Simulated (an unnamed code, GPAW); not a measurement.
## Ca3SiS (model structure): plasmons and their dispersion

Aim: the loss function of Ca3SiS (model structure) against energy and momentum transfer, as electron energy-loss or inelastic X-ray scattering sees it. The cell was made here by substitution or stacking, whether or not such a phase is known. It was built so: All Ge replaced by Si and O replaced by S in the Pm-3m structure of Ca3GeO. The cell is first relaxed with the unnamed code.

Calculated with GPAW 26.7.0; DFT, PBE, plane-wave PAW (GPAW data sets), scalar-relativistic, RPA, finite momentum transfer.

## (1) The structure

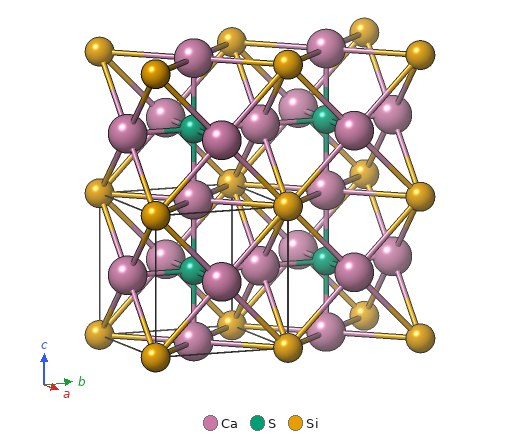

The starting structure, seen slightly off an axis (calcium pink, sulfur teal, silicon orange). 1×2×2 cells are drawn. Some periodic images of atoms are drawn too.

Structure file:

```cif
data_structure
_symmetry_space_group_name_H-M 'P 1'
_symmetry_Int_Tables_number 1
_cell_length_a 4.9068
_cell_length_b 4.9068
_cell_length_c 4.9068
_cell_angle_alpha 90.000
_cell_angle_beta 90.000
_cell_angle_gamma 90.000
_cell_volume 118.14
loop_
_atom_site_label
_atom_site_type_symbol
_atom_site_fract_x
_atom_site_fract_y
_atom_site_fract_z
_atom_site_occupancy
Ca1 Ca 0.50000 0.00000 0.50000 1
Ca2 Ca 0.00000 0.50000 0.50000 1
Ca3 Ca 0.50000 0.50000 0.00000 1
S4 S 0.50000 0.50000 0.50000 1
Si5 Si 0.00000 0.00000 0.00000 1
```

## (2) Relaxation

The structure was built or cut out here, so it is relaxed before any spectrum is computed.

This step: DFT, PBE, plane-wave PAW, default files, scalar-relativistic, relaxation (unnamed code).

input.yaml

```yaml
crystal:
  lattice:
    - [4.90678992, 0.0, 0.0]
    - [0.0, 4.90678992, 0.0]
    - [0.0, 0.0, 4.90678992]
  atoms:
    - { symbol: Ca, position: [0.5, 0.0, 0.5] }
    - { symbol: Ca, position: [0.0, 0.5, 0.5] }
    - { symbol: Ca, position: [0.5, 0.5, 0.0] }
    - { symbol: S, position: [0.5, 0.5, 0.5] }
    - { symbol: Si, position: [0.0, 0.0, 0.0] }
kpoints:
  mp_grid: { grid: [5, 5, 5] }
scf:
  occupations: { method: fermi_dirac, width: 0.05 }
hamiltonian:
  xc: pbe
output:
  forces: true
  stress: true
  write_density: true
  write_potential: true
  elf: true
  volumetric_format: npy
relax:
  f_tol: 0.02
  max_steps: 50
  cell: {}
```

Command:

```
dft run input.yaml --threads 1 --pin off --max-ram 4096MiB --backend cpu --events-out ev --progress --plain --runs-dir out
```

Numbers of over 12 decimals in the logs are rounded to 6 here.

Output:

```text
Engine: dft, x86_64-unknown-linux-gnu
Pseudopotentials: kind: paw
Pseudopotential: Ca, paw, valence charge 10, recommended cutoff 420 eV (normal), Ca.paw
Pseudopotential: S, paw, valence charge 6, recommended cutoff 420 eV (normal), S.paw
Pseudopotential: Si, paw, valence charge 4, recommended cutoff 420 eV (normal), Si.paw
Functional definition: PBE
  parameter kappa = 0.804
[...]
cell:  # Å, volume = 143.2017 Å³
    - [5.231779, 0, 0]
    - [0, 5.231779, 0.0]
    - [0, 0.0, 5.231779]
  atoms:
    - { symbol: Ca, position: [0.500000, 0, 0.500000] }
    - { symbol: Ca, position: [0, 0.500000, 0.500000] }
    - { symbol: Ca, position: [0.500000, 0.500000, 0] }
    - { symbol: S, position: [0.500000, 0.500000, 0.500000] }
    - { symbol: Si, position: [0, 0, 0] }
[key lines of the parts left out:]
SCF converged after 5 iterations
Free energy (F): -6992.562796 eV
Fermi energy:    6.655789 eV
P = ⅓ Tr σ = 0.0016 GPa (0.016 kbar)
```

It took 23 s on 1 thread of Intel Xeon Platinum 8488C (Sapphire Rapids), shared host; peak memory 0.45 GiB.

Relaxation path:

```csv
step,energy less that of the first step (eV),largest force component (eV/Å),pressure (GPa),volume (Å³)
1,0.0000,0.0000,11.70,118.14
2,-0.7275,0.0000,2.23,136.27
3,-0.7702,0.0000,0.52,141.38
4,-0.7729,0.0000,0.04,142.99
5*,-0.7757,0.0000,0.06,142.99
6,-0.7757,0.0000,0.00,143.20
7*,-0.7757,0.0000,0.00,143.20
```

Relaxation steps marked * repeat the geometry before them on a plane-wave basis chosen anew for their cell, so energy and pressure can jump there.

Forces are held to the 48 operations that the run works with; a distortion that breaks them can't arise in this run.

```csv
"conventional cell, symmetrised",before,after,change
a (Å),4.907,5.232,+6.6 %
b (Å),4.907,5.232,+6.6 %
c (Å),4.907,5.232,+6.6 %
volume (Å³/atom),23.63,28.64,+21.2 %
```

Final coordinates:

```xyz
5
Lattice="5.2318 0.0000 0.0000 0.0000 5.2318 0.0000 0.0000 0.0000 5.2318" Properties=species:S:1:pos:R:3 pbc="T T T"
Ca    2.6159    0.0000    2.6159
Ca    0.0000    2.6159    2.6159
Ca    2.6159    2.6159    0.0000
S     2.6159    2.6159    2.6159
Si    0.0000    0.0000    0.0000
```

The relaxation ends with a pressure of 0.00 GPa.

## (3) Ground state

The self-consistent density comes first; it also tells whether there is a gap, which decides the occupations and the need for a Drude term.

This step: DFT, PBE, plane-wave PAW (GPAW data sets), scalar-relativistic, ground state (GPAW 26.7.0).

gs.py

```python
from ase import Atoms
from ase.dft.bandgap import bandgap
from gpaw import GPAW, PW, FermiDirac

atoms = Atoms(['Ca', 'Ca', 'Ca', 'S', 'Si'],
              cell=[[5.231778931200, 0.000000000000, 0.000000000000],
                    [0.000000000000, 5.231778931200, 0.000000000000],
                    [0.000000000000, 0.000000000000, 5.231778931200]],
              scaled_positions=[[0.500000000000, 0.000000000000, 0.500000000000],
                                [1.000000000000, 0.500000000000, 0.500000000000],
                                [0.500000000000, 0.500000000000, 0.000000000000],
                                [0.500000000000, 0.500000000000, 0.500000000000],
                                [0.000000000000, 1.000000000000, 1.000000000000]],
              pbc=[True, True, True])
atoms.calc = GPAW(mode=PW(450), xc='PBE', kpts={'size': (5, 5, 5), 'gamma': True},
                  occupations=FermiDirac(0.05), maxiter=150, txt='gs.txt')
print('energy (eV)', atoms.get_potential_energy())
print('Fermi level (eV)', atoms.calc.get_fermi_level())
print('valence electrons', atoms.calc.get_number_of_electrons())
print('gap (eV)', bandgap(atoms.calc, output=None)[0])
print('direct gap (eV)', bandgap(atoms.calc, direct=True, output=None)[0])
atoms.calc.write('gs.gpw')
```

Command:

```
OMP_NUM_THREADS=1 python gs.py
```

Output:

```text
__  _  _
 | _ |_)|_||  |
 |__||  | ||/\| - 26.7.0

Versions:
  Python: 3.12.14
  ASE:    3.29.0
  Numpy:  2.5.5
  Scipy:  1.18.1
  Libxc:  7.0.0

Input parameters:
  mode=PW(ecut=450.000000),
  kpts=MonkhorstPack(size=(5, 5, 5), gamma=True),
  maxiter=150,
  occupations=Occupations(name='fermi-dirac', width=0.05, fixmagmom=False),
  xc=XC(name='PBE')

Diagonalizing LCAO Hamiltonian
Converting LCAO to pw mode
[...]
|         12 |        -9.654 |     2.000 |
|         13 |        -1.745 |     2.000 |
[...]
|         21 |         5.113 |     0.410 |
|         22 |         5.462 |     0.000 |

Gap: 0.158 eV
Transition (v -> c):
  (s=0, k=0, n=19, [0.00, 0.00, 0.00]) -> (s=0, k=0, n=20, [0.00, 0.00, 0.00])
No difference between direct/indirect transitions

--- standard output ---
energy (eV) -19.641004
Fermi level (eV) 5.044838
valence electrons 40.0
gap (eV) 0.157796
direct gap (eV) 0.157796
[key lines of the parts left out:]
Converged in 13 steps
Free energy:     -19.641945
dipole moment: (-28.691723, -28.691723, -28.691723)  # |e|*Ang
```

This step gave:

- energy: -19.64 eV
- Fermi energy: 5.045 eV
- gap on the k-mesh: 0.1578 eV
- direct gap on the mesh: 0.1578 eV
- electrons: 40

There is a gap, 0.16 eV on this mesh (points off the mesh can give less).

## (4) Bands for the response

The response needs many more empty bands than the density does.

This step: DFT, PBE, plane-wave PAW (GPAW data sets), scalar-relativistic, bands at fixed density (GPAW 26.7.0).

nscf.py

```python
from ase.dft.bandgap import bandgap
from gpaw import GPAW, FermiDirac

calc = GPAW('gs.gpw').fixed_density(kpts={'size': (6, 6, 6), 'gamma': True}, nbands=73, convergence={'bands': 67},
                                    occupations=FermiDirac(0.001), txt='nscf.txt')
print('gap (eV)', bandgap(calc, output=None)[0])
print('direct gap (eV)', bandgap(calc, direct=True, output=None)[0])
print('top band over the Fermi level (eV)', min(calc.get_eigenvalues(kpt=k)[66] for k in range(len(calc.get_ibz_k_points()))) - calc.get_fermi_level())
calc.write('full.gpw', mode='all')
```

Command:

```
OMP_NUM_THREADS=1 python nscf.py
```

Output:

```text
Diagonalizing LCAO Hamiltonian
Converting LCAO to pw mode
convergence criteria:
- Maximum integral of absolute [eigenst]ate change: 4e-08 eV^2 / valence electron
maximum number of iterations: 150

SCF iterations
|iter     |      energy | eigst |  dens |
|iter:   1||             | +3.51 |       |
|iter:   2||             | +2.23 |       |
|iter:   3||             | +1.14 |       |
[...]
|iter:  16||             | -6.56 |       |
|iter:  17||             | -7.06 |       |
|iter:  18||             | -7.44c|       |
SCF steps: 18
  __  _  _
 | _ |_)|_||  |
 |__||  | ||/\| - 26.7.0

Versions:
  Python: 3.12.14
  ASE:    3.29.0
  Numpy:  2.5.5
  Scipy:  1.18.1
  Libxc:  7.0.0

Input parameters:
  mode=PW(ecut=450.000000),
  convergence={'bands': 67},
  gpts=array([27, 27, 27]),
  kpts=MonkhorstPack(size=(6, 6, 6), gamma=True),
  maxiter=150,
  nbands=73,
  occupations=Occupations(name='fermi-dirac', width=0.001, fixmagmom=False),
  parallel={},
  xc=XC(name='PBE')

--- standard output ---
gap (eV) 0.153473
direct gap (eV) 0.153473
top band over the Fermi level (eV) 17.051192
```

This step gave:

```
gap on the k-mesh      : 0.1535 eV
direct gap on the mesh : 0.1535 eV
```

## (5) Loss at finite momentum

The inverse dielectric function at finite momentum is what electrons and inelastic X-rays measure.

This step: DFT, PBE, plane-wave PAW (GPAW data sets), scalar-relativistic, RPA, finite momentum transfer (GPAW 26.7.0).

eels.py

```python
import numpy as np
from gpaw.response.df import DielectricFunction

df = DielectricFunction('full.gpw', frequencies={'type': 'nonlinear', 'domega0': 0.03, 'omega2': 8},
                        ecut=30,
                        eta=0.2,
                        nbands=67,
                        txt='df.txt')
for i, q_c in enumerate([[0.0000000000, 0.0000000000, 0.1666666667], [0.0000000000, 0.0000000000, 0.3333333333], [0.0000000000, 0.0000000000, 0.5000000000]]):
    df.get_eels_spectrum(xc='RPA', q_c=np.array(q_c), filename=f'eels_{i}.csv')
```

Command:

```
OMP_NUM_THREADS=1 python eels.py
```

Output:

```text
Using integrator: PointIntegrator
NonLinearFrequencyDescriptor(from 0.000 to 61.014 eV, 490 points)
Nonperiodic BCs:  [False False False]
Using integrator: PointIntegrator
NonLinearFrequencyDescriptor(from 0.000 to 61.014 eV, 490 points)
Nonperiodic BCs:  [False False False]

Calculating chi0 body with:
    Ground state adapter containing:
    Number of spins: 1
    Number of kpoints: 216
    Number of irreducible kpoints: 20
    Number of completely occupied states: 20
    Number of partially occupied states: 20

    Linear response parametrization:
    q_c: [0.0, 0.0, 0.1666666667]
    Number of frequency points: 490
    Planewave cutoff: 30.0
    Number of bands: 67
    Number of planewaves: 57
    Broadening (eta): 0.2

Integrating chi0 body.

Symmetries of q_c:
    Direct symmetries (Uq -> q): 8
    Indirect symmetries (TUq -> q): 0
In total 8 allowed symmetries.

60 groups of equivalent kpoints. 72.222222% reduction.

Integral kind: spectral function
```

Numbers from this step:

* centre of weight of the strongest loss peak in the window: 12.39 eV

The loss function −Im 1/ε(q,E) has structure finer than the step of the table below, so its rows give means over 2 eV, whole bins alone (the curve runs from 0 to 17.0 eV). Peaks (eV: height): q = 0.20 Å⁻¹ 12.3: 2.37; q = 0.40 Å⁻¹ 12.6: 1.78; q = 0.60 Å⁻¹ 12.5: 1.45.

The momentum lies along (0.00, 0.00, 1.00); shown as far as the bands summed reach, 17 eV; sum at mesh points, not converged in k. Loss function −Im 1/ε(q,E) against energy loss; means over each step:

```csv
energy loss (eV),q = 0.20 Å⁻¹,q = 0.40 Å⁻¹,q = 0.60 Å⁻¹
2,0.0643,0.0563,0.0580
4,0.186,0.163,0.139
6,0.418,0.386,0.348
8,0.457,0.502,0.478
10,0.804,0.737,0.732
12,1.70,1.48,1.17
14,1.07,1.05,0.938
```

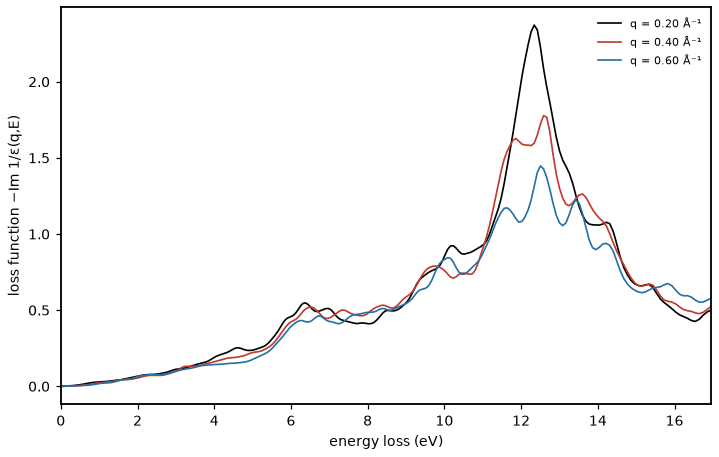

Loss function −Im 1/ε(q,E) against energy loss.

## (6) Summary of results

```
centre of weight of the strongest loss peak in the window (loss at finite momentum, q = 0.20 per Å) : 12.4 eV
```

At q = 0.20 Å⁻¹ the loss function has distinct maxima near 6.4 eV and 12.3 eV. Loss at finite momentum: the centre of weight of the main loss peak, taken over the points above half height, moves from 12.4 eV at q = 0.20 Å⁻¹ to 12.5 eV at 0.60 Å⁻¹. Heights and fine structure depend on the k-mesh and the broadening typed. The window ends at 17 eV, and stronger loss can lie above it. Excitons are missing, and the PBE gap shifts the onset of loss.

[Machine, clock and banner lines and Python warnings are left out of the logs.]

[Logs are printed without paths, hosts, clocks, repeated set-up lines and the standing remarks that a program may print on its own settings, such as how far it seeks lower states.]

[Hosts, paths, dates, database ids (printed as entryN), source tags and the programs' standing remarks are cut or masked in the printed files.]
